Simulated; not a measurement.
Single-point calculation, with input and output: Zr₁₅ZnO₃₂ (charge −1) (part 1 of 3)

Zr₁₅ZnO₃₂ (defect cell, 48 atoms in the cell, total charge −1), computed with DFT PBE, scalar-relativistic, plane waves, PAW, spin-polarised.

The structure derives from a Materials Project entry.

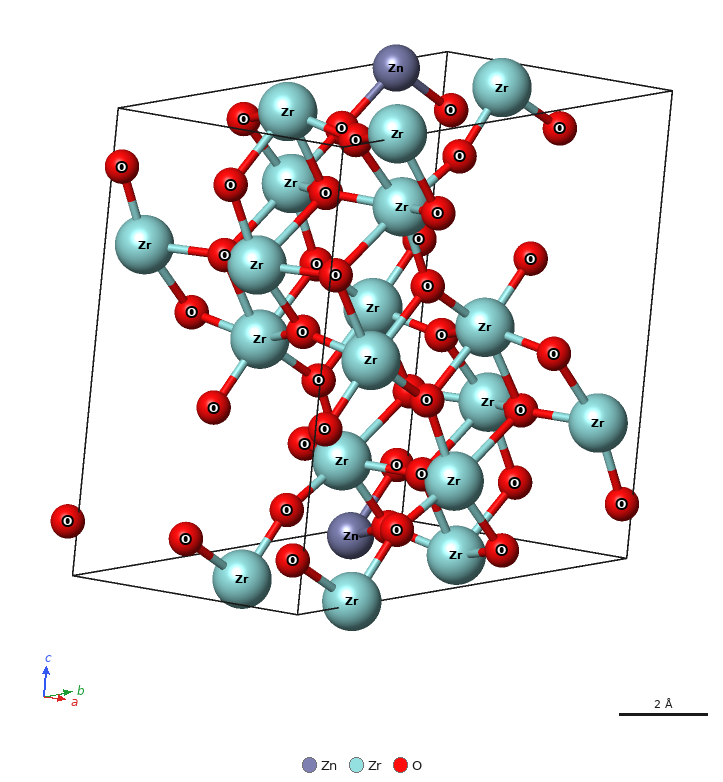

Fig. 1: The structure as given in the input (ball-and-stick view of the cell of the calculation, seen at an oblique angle). An atom can appear more than once, as a periodic image.

## The input
```yaml
crystal:
  lattice:
    - [1.0e-06, -7.971116, 1.0e-06]
    - [-4.558642, -1.992779, -6.744352]
    - [8.711377, -1.992779, -6.744352]
  atoms:
    - { symbol: Zn, position: [0.0568971844, 0.80686656, 0.9930454795], spin: 0.14 }
    - { symbol: Zr, position: [0.3018534274, 0.2941290399, 0.4954949614] }
    - { symbol: Zr, position: [0.5442434294, 0.7948904636, 0.9934293724] }
    - { symbol: Zr, position: [0.8039718953, 0.2890928564, 0.4926748864] }
    - { symbol: Zr, position: [0.1903835952, 0.4231546815, 0.8036212442] }
    - { symbol: Zr, position: [0.4487229955, 0.9145061893, 0.2983770935] }
    - { symbol: Zr, position: [0.6961399844, 0.4152776439, 0.7969431582] }
    - { symbol: Zr, position: [0.9496535211, 0.9064641354, 0.2965460526] }
    - { symbol: Zr, position: [0.0540629024, 0.084321791, 0.7022437355] }
    - { symbol: Zr, position: [0.3000782861, 0.586072731, 0.2002401131] }
    - { symbol: Zr, position: [0.5517148743, 0.0865997453, 0.7001524044] }
    - { symbol: Zr, position: [0.8106851862, 0.5775101004, 0.2003705115] }
    - { symbol: Zr, position: [0.1989874697, 0.7065007302, 0.5047036155] }
    - { symbol: Zr, position: [0.4471927916, 0.2086963755, 0.0047654209] }
    - { symbol: Zr, position: [0.697567421, 0.7061542529, 0.5042926065] }
    - { symbol: Zr, position: [0.9490537977, 0.199749513, 0.0002151217] }
    - { symbol: O, position: [0.2184473202, 0.5052908126, 0.6233754504] }
    - { symbol: O, position: [0.477667298, 0.0014901934, 0.1183284139] }
    - { symbol: O, position: [0.7192217237, 0.5016659729, 0.6185510117] }
    - { symbol: O, position: [0.9710504614, -0.0105552, 0.1149790626], spin: 0.18 }
    - { symbol: O, position: [0.0519517444, 0.2519375194, 0.5372669934] }
    - { symbol: O, position: [0.3001039787, 0.7493540444, 0.0382603606], spin: 0.14 }
    - { symbol: O, position: [0.5530894878, 0.248141666, 0.537770103] }
    - { symbol: O, position: [0.8130110406, 0.7441468647, 0.0322992638], spin: 0.55 }
    - { symbol: O, position: [0.1006721599, 0.62617547, 0.8903656853], spin: 0.41 }
    - { symbol: O, position: [0.375720211, 0.1196425933, 0.3765118253] }
    - { symbol: O, position: [0.6317123382, 0.6225909978, 0.8743902896] }
    - { symbol: O, position: [0.8783606326, 0.1159660868, 0.3725282285] }
    - { symbol: O, position: [0.0345823275, 0.6535085545, 0.2066228416] }
    - { symbol: O, position: [0.5412943885, 0.6676896576, 0.1815261344], spin: 0.05 }
    - { symbol: O, position: [0.2848409159, 0.1717088156, 0.6887174911] }
    - { symbol: O, position: [0.7851851639, 0.1672711785, 0.687852901] }
    - { symbol: O, position: [0.2163673631, 0.8334585668, 0.3117910484] }
    - { symbol: O, position: [0.7135841688, 0.831905872, 0.3127392313] }
    - { symbol: O, position: [0.4573964632, 0.3439762983, 0.815124272] }
    - { symbol: O, position: [0.9612544243, 0.341154781, 0.8141466507] }
    - { symbol: O, position: [0.1283040708, 0.8796293469, 0.62374401] }
    - { symbol: O, position: [0.3746621766, 0.3773333072, 0.126297244] }
    - { symbol: O, position: [0.6212110289, 0.8806556362, 0.6237909533] }
    - { symbol: O, position: [0.8758834515, 0.3693322652, 0.1267369558] }
    - { symbol: O, position: [0.195590766, 0.2532278749, 0.9622972138] }
    - { symbol: O, position: [0.447971066, 0.7512630956, 0.4614150431] }
    - { symbol: O, position: [0.6966149396, 0.2512431022, 0.9595115963] }
    - { symbol: O, position: [0.9473022065, 0.7506321469, 0.4632236688] }
    - { symbol: O, position: [0.0324931378, 1.0063320822, 0.876737537], spin: 0.06 }
    - { symbol: O, position: [0.2871322913, 0.4983830386, 0.3814110809] }
    - { symbol: O, position: [0.5234651487, 1.0006171288, 0.8795684472] }
    - { symbol: O, position: [0.7752870296, 0.4949334081, 0.3797883403] }
magnetization:
  spin_polarized: true
total_charge: -1
basis:
  ecutwfc: 420
  fft_grid_basis: typed
kpoints:
  mp_grid: { grid: [2, 2, 1] }
hamiltonian:
  xc: pbe
  pseudopotentials: { kind: paw }
scf:
  occupations: { method: gaussian, width: 0.05 }
output:
  forces: true
  stress: false
  eigenvalues: true
  bader: true
  write_density: true
  volumetric_format: npy
  populations: true
```

Command:
```bash
dft run input.yaml --threads 4 --pin off --max-ram 10240MiB --backend cpu --events-out ev --progress --plain --runs-dir out
```

## Output
```
Engine: dft, aarch64-unknown-linux-gnu
Pseudopotentials: kind: paw
Pseudopotential: Zn, paw, valence charge 12, recommended cutoff 420 eV (normal), Zn.paw
Pseudopotential: Zr, paw, valence charge 12, recommended cutoff 420 eV (normal), Zr.paw
Pseudopotential: O, paw, valence charge 6, recommended cutoff 420 eV (normal), O.paw
Functional definition: PBE
  parameter kappa = 0.804
  parameter beta = 0.06672455060314922
  exchange = pbe_x(kappa = kappa, mu = beta*pi^2/3)
  correlation = pbe_c(beta = beta)
Crystal: 48 atoms, lattice volume = 713.396 Å³
Basis set: ecut = 420 eV, 13895 PW (Γ), exchange–correlation on 108×120×150 points (8 copies of the dense FFT grid, shifted against one another)
Bands: 242, of which v1, the nominal top of the filled ones, is band 193 counted from 1 (192 counted from 0)
Symmetry: 1 space group operations
Space group: P1 (ITA 1), of the structure as read, at distance tolerance 8.9e-5 Å
Magnetic group: BNS 1.1 (UNI 1), of the structure as read, at distance tolerance 8.9e-5 Å
k-points: 4
Non-local potential: Zn, projectors of the file, l = 0: 2, l = 1: 2, l = 2: 3, l = 3: 1
Non-local potential: Zr, projectors of the file, l = 0: 3, l = 1: 2, l = 2: 2, l = 3: 2
Non-local potential: O, projectors of the file, l = 0: 2, l = 1: 2, l = 2: 1
PAW form: soft (Blöchl's): semilocal exchange-correlation on the pseudo side does not see the compensation charge
PAW one-centre angular grid: Zn, 590 points (default); XC on 64 Gauss nodes
PAW one-centre angular grid: Zr, 590 points (default); XC on 64 Gauss nodes
PAW one-centre angular grid: O, 110 points (default); XC on 64 Gauss nodes
Initial density: superposition of atomic densities (chi_scale 0.1, normalization cell, long waves kept (reshape's long-wave potential 0.17 eV rms))
Starting moments: Σ|m| = 1.53 μB on 7 of 48 sites
Initial wavefunctions: pseudopotential atomic-orbital guess
Functional: x = pbe(κ = 0.804, μ = 0.2195149727645171), c = pbe(β = 0.06672455060314922)
SCF iter   1: F=—  HF=-84297.496806 eV  |F-HF|=—  |Δ(HF+E_count)|=         —  Δρ=3.15e-2 (↑2.96e-2 ↓3.15e-2)  dr2=3.35e1  dr2_m=2.42e-1  M=1.000 μB ∫|m|=1.177 μB  β_m=0.30  ethr=3.10e-3  ⟨swp⟩=5.0  Hψ=7337  notcnv=0  defer=60
Mixer restart at iter 1: flushing history
preconditioner: auto → Resta (q_TF=auto, 2.462 Å⁻¹)  ε∞=5.4  [insulator: Δε(μ)=0.185 eV  Ē_g=10.840 eV  σ=0.050 eV  W_gap=0.99  n_scr=172 (ndim 8)  ℏωp=22.6 eV  f_vac=0.049  D(μ)=0.23/eV (n_scr^D=0)  ε∞_Penn≈5.4]
spin=Collinear: Resta preconditioning applied to the charge; magnetization (m = ρ↑ − ρ↓) channel mixes plain (no charge-response kernel on spin).
SCF iter   2: F=—  HF=-84293.482266 eV  |F-HF|=—  |Δ(HF+E_count)|=    4.01e0  Δρ=2.08e-2 (↑1.86e-2 ↓2.08e-2)  dr2=1.33e1  dr2_m=1.38e-1  M=1.000 μB ∫|m|=1.147 μB  β_m=0.49  ethr=3.10e-3  ⟨swp⟩=2.5  Hψ=3140  notcnv=0  defer=334
SCF iter   3: F=—  HF=-84299.234052 eV  |F-HF|=—  |Δ(HF+E_count)|=    5.75e0  Δρ=8.68e-3 (↑8.04e-3 ↓8.68e-3)  dr2=2.61e0  dr2_m=2.06e-2  M=1.000 μB ∫|m|=1.119 μB  β_m=0.64  ethr=3.10e-3  ⟨swp⟩=2.2  Hψ=3144  notcnv=0  defer=336
SCF iter   4: F=—  HF=-84300.302809 eV  |F-HF|=—  |Δ(HF+E_count)|=    1.07e0  Δρ=7.37e-3 (↑3.85e-3 ↓7.37e-3)  dr2=5.37e-1  dr2_m=5.52e-2  M=1.000 μB ∫|m|=1.114 μB  β_m=0.70  ethr=6.77e-4  ⟨swp⟩=2.0  Hψ=3008  notcnv=0  defer=336
SCF iter   5: F=—  HF=-84300.433179 eV  |F-HF|=—  |Δ(HF+E_count)|=   1.30e-1  Δρ=3.41e-3 (↑2.07e-3 ↓3.41e-3)  dr2=2.39e-1  dr2_m=5.30e-3  M=1.000 μB ∫|m|=1.118 μB  β_m=0.64  ethr=1.39e-4  ⟨swp⟩=2.5  Hψ=3148  notcnv=0  defer=334
SCF iter   6: F=—  HF=-84300.440953 eV  |F-HF|=—  |Δ(HF+E_count)|=   7.77e-3  Δρ=2.20e-3 (↑1.42e-3 ↓2.20e-3)  dr2=8.83e-2  dr2_m=4.53e-3  M=1.000 μB ∫|m|=1.117 μB  β_m=0.59  ethr=6.20e-5  ⟨swp⟩=2.0  Hψ=2782  notcnv=0  defer=334
SCF iter   7: F=—  HF=-84300.447265 eV  |F-HF|=—  |Δ(HF+E_count)|=   6.31e-3  Δρ=8.49e-4 (↑4.99e-4 ↓8.49e-4)  dr2=1.48e-2  dr2_m=9.97e-4  M=1.000 μB ∫|m|=1.118 μB  β_m=0.71  ethr=2.29e-5  ⟨swp⟩=2.0  Hψ=3074  notcnv=0  defer=334
SCF iter   8: F=—  HF=-84300.461618 eV  |F-HF|=—  |Δ(HF+E_count)|=   1.44e-2  Δρ=3.87e-4 (↑2.78e-4 ↓3.87e-4)  dr2=3.65e-3  dr2_m=1.03e-4  M=1.000 μB ∫|m|=1.117 μB  β_m=0.77  ethr=3.85e-6  ⟨swp⟩=2.0  Hψ=2846  notcnv=0  defer=334
SCF iter   9: F=—  HF=-84300.465394 eV  |F-HF|=—  |Δ(HF+E_count)|=   3.78e-3  Δρ=3.72e-4 (↑2.12e-4 ↓3.72e-4)  dr2=1.81e-3  dr2_m=1.32e-4  M=1.000 μB ∫|m|=1.117 μB  β_m=0.72  ethr=9.48e-7  ⟨swp⟩=2.0  Hψ=2886  notcnv=0  defer=334
SCF iter  10: F=—  HF=-84300.466029 eV  |F-HF|=—  |Δ(HF+E_count)|=   6.35e-4  Δρ=6.73e-5 (↑4.91e-5 ↓6.73e-5)  dr2=8.71e-5  dr2_m=6.44e-6  M=1.000 μB ∫|m|=1.117 μB  β_m=0.86  ethr=4.71e-7  ⟨swp⟩=2.0  Hψ=2759  notcnv=0  defer=334
SCF iter  11: F=—  HF=-84300.466240 eV  |F-HF|=—  |Δ(HF+E_count)|=   2.11e-4  Δρ=7.28e-5 (↑4.09e-5 ↓7.28e-5)  dr2=6.48e-5  dr2_m=5.26e-6  M=1.000 μB ∫|m|=1.117 μB  β_m=0.85  ethr=2.26e-8  ⟨swp⟩=2.0  Hψ=2989  notcnv=0  defer=334
SCF iter  12: F=—  HF=-84300.466265 eV  |F-HF|=—  |Δ(HF+E_count)|=   2.56e-5  Δρ=3.72e-5 (↑2.91e-5 ↓3.72e-5)  dr2=2.69e-5  dr2_m=8.18e-7  M=1.000 μB ∫|m|=1.117 μB  β_m=0.80  ethr=1.68e-8  ⟨swp⟩=2.0  Hψ=2990  notcnv=0  defer=334
SCF iter  13: F=—  HF=-84300.466273 eV  |F-HF|=—  |Δ(HF+E_count)|=   7.43e-6  Δρ=2.42e-5 (↑8.83e-6 ↓2.42e-5)  dr2=4.21e-6  dr2_m=8.04e-7  M=1.000 μB ∫|m|=1.117 μB  β_m=0.75  ethr=7.00e-9  ⟨swp⟩=2.0  Hψ=2826  notcnv=0  defer=334
SCF iter  14: F=—  HF=-84300.466274 eV  |F-HF|=—  |Δ(HF+E_count)|=   1.01e-6  Δρ=1.91e-5 (↑4.83e-6 ↓1.91e-5)  dr2=2.36e-6  dr2_m=5.09e-7  M=1.000 μB ∫|m|=1.117 μB  β_m=0.84  ethr=1.09e-9  ⟨swp⟩=2.0  Hψ=2845  notcnv=0  defer=334
SCF iter  15: F=—  HF=-84300.466274 eV  |F-HF|=—  |Δ(HF+E_count)|=   4.87e-7  Δρ=4.24e-6 (↑3.33e-6 ↓4.24e-6)  dr2=3.23e-7  dr2_m=1.16e-8  M=1.000 μB ∫|m|=1.117 μB  β_m=0.78  ethr=6.12e-10  ⟨swp⟩=2.0  Hψ=2882  notcnv=0  defer=334
SCF iter  16: F=—  HF=-84300.466274 eV  |F-HF|=—  |Δ(HF+E_count)|=   2.62e-8  Δρ=3.55e-6 (↑2.05e-6 ↓3.55e-6)  dr2=1.79e-7  dr2_m=1.11e-8  M=1.000 μB ∫|m|=1.117 μB  β_m=0.66  ethr=8.40e-11  ⟨swp⟩=2.0  Hψ=2992  notcnv=0  defer=334
SCF iter  17: F=—  HF=-84300.466274 eV  |F-HF|=—  |Δ(HF+E_count)|=   1.05e-8  Δρ=1.71e-6 (↑5.68e-7 ↓1.71e-6)  dr2=2.24e-8  dr2_m=4.16e-9  M=1.000 μB ∫|m|=1.117 μB  β_m=0.83  ethr=2.60e-11  ⟨swp⟩=12.6  Hψ=8042  notcnv=0
SCF iter  18: F=-84300.466274 eV  HF=-84300.466274 eV  |F-HF|=9.49e-9  |Δ(HF+E_count)|=   1.28e-8  Δρ=8.43e-7 (↑6.09e-7 ↓8.43e-7)  dr2=1.28e-8  dr2_m=3.95e-10  M=1.000 μB ∫|m|=1.117 μB  ethr=5.82e-12  ⟨swp⟩=3.0  Hψ=4256  notcnv=0
SCF 1 converged in 18 iterations: F = -84300.466274 eV  dr2 = 1.28e-8
  greatest PAW one-centre occupation: 0.995 electrons in one spin orbital (limit 2), on the Zr atom at site 8 (counted from 0), in its partial waves of l = 0
```

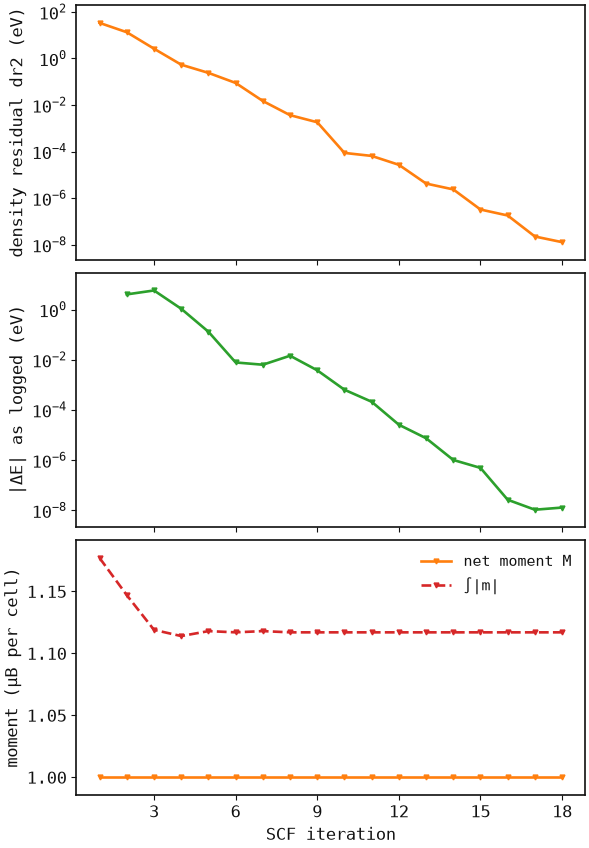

Fig. 2: Convergence of the self-consistent field: density residual dr2, size of the energy change and magnetic moment against the SCF iteration. The residual falls at every step. The net moment stays at 1.0 μB per cell.

```
SCF converged after 18 iterations
Magnetization: 1.0000 μB (193.0000 up, 192.0000 down)
Absolute magnetization: 1.1183 μB (∫|ρ↑−ρ↓|, with the PAW one-centre terms)
Spin contamination: 0.0046 ħ² per cell (⟨S²⟩ above its minimum at these occupations)
Per-site moments (μB) at R_I (Å): [(0.06344801010484971, 0.7938956233458084), (-4.736751751206986e-5, 0.8224816748356505), (-0.0005004527385428647, 0.8185473186256274), (-0.00010021138859633474, 0.8227882657876574), (0.005328184328841089, 0.8111684951449751), (2.689795900011791e-5, 0.7950662983969814), (-0.00024332683687506668, 0.8003388908583863), (0.00017825622184622234, 0.8033817392182034), (9.83348181284787e-6, 0.7946160916906408), (0.0005574715972819909, 0.7966974934964436), (-5.003760376845857e-5, 0.7934630692642796), (-0.0025660022502425844, 0.794398442908667), (-2.0214223757436245e-5, 0.8192648102225866), (-6.0372235830477526e-5, 0.8160750873166679), (-9.144176237152766e-6, 0.8242196988850392), (-0.0006385570755301634, 0.8348927390460602), (0.00055514748078345, 0.8369296809346853), (0.006674989307863586, 0.8395049531897962), (0.00012693111401641596, 0.8337985127352386), (0.031402000851231966, 0.8504882379719936), (0.00028988855396258704, 0.8533620846869489), (0.02660291808860505, 0.8353675019058512), (7.353545820078461e-5, 0.8556683838528086), (0.41497614923160414, 0.8635529379446522), (0.2668082910090865, 0.7938956233458084), (2.952955373449132e-5, 0.7950662983969814), (0.012515827582247969, 0.8003388908583863), (0.0011881365693316142, 0.8033817392182034), (0.0027728698228443446, 0.8442659099011995), (0.027641976958529026, 0.8830944367408402), (0.006780928730521315, 0.8659448513190897), (5.629007030248715e-5, 0.867942174482433), (0.0006767739375784756, 0.8645195206339281), (0.0013163343274167029, 0.8618290438638103), (0.0017733961723674365, 0.8647896691831329), (0.007068350976971676, 0.8579031132588316), (0.0023668017335608193, 0.7946160916906408), (0.0007356825251502687, 0.7966974934964436), (0.00036754550394721636, 0.7934630692642796), (0.014116735672990915, 0.794398442908667), (0.00540258862211592, 0.8578967278375748), (0.0009401014742275668, 0.8530208920809011), (0.000523104483228579, 0.8531569490228432), (0.0008281842836237918, 0.8558313263677844), (0.006796798747655565, 0.8189904455541861), (0.0009817549433046903, 0.8331220525097736), (0.0019203440485143282, 0.8360628461040606), (0.00043092721434099537, 0.8340289202379155)]
Free energy (F): -84300.466274 eV
Harris-Foulkes:  -84300.466274 eV  (|F-HF|=9.49e-9)
Internal energy: -84300.464522 eV  (E = F + TS)
E sigma→0 (E₀):  -84300.465398 eV
```

The run behind this (48 atoms in its input) took 2.8 min on 4 threads of Arm Neoverse V2, with a peak memory of 3.6 GiB. The host was shared, so the time is rough. The program was a development build.
